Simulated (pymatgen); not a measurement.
# Ba₂CoS₃: powder lines when the lattice is scaled

Ba₂CoS₃ in the orthorhombic space group Pnma, with a = 12.164 Å, b = 4.213 Å and c = 12.431 Å (computed by DFT). Kinematic patterns for X-rays of 0.6887 Å, computed for this cell and for copies with all axes scaled by −2.0 % and −1.0 %.

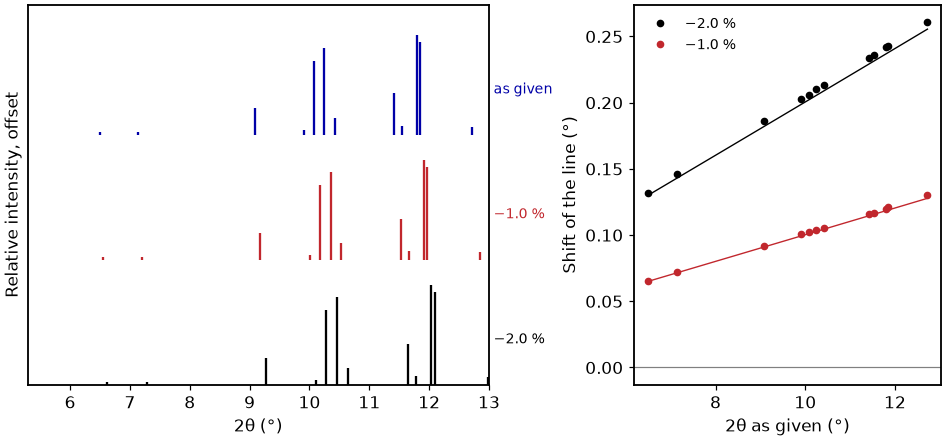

When every axis shrinks by 2.0 %, (200) at 6.49° moves by 0.13° and (004) at 12.72° by 0.26°. Differentiating Bragg's law gives Δ(2θ) = −2 tan θ · Δd/d (the curves on the right), so the same strain shifts lines at high angles most. That's why lattice constants are best taken from them. Whether Ba₂CoS₃ takes this structure at room conditions isn't tested here.

What the underlying runs cost (pymatgen, X-ray powder pattern, Ba2CoS3): 3 runs, 1.2 s each, on 1 thread of Arm Neoverse V2, shared host.
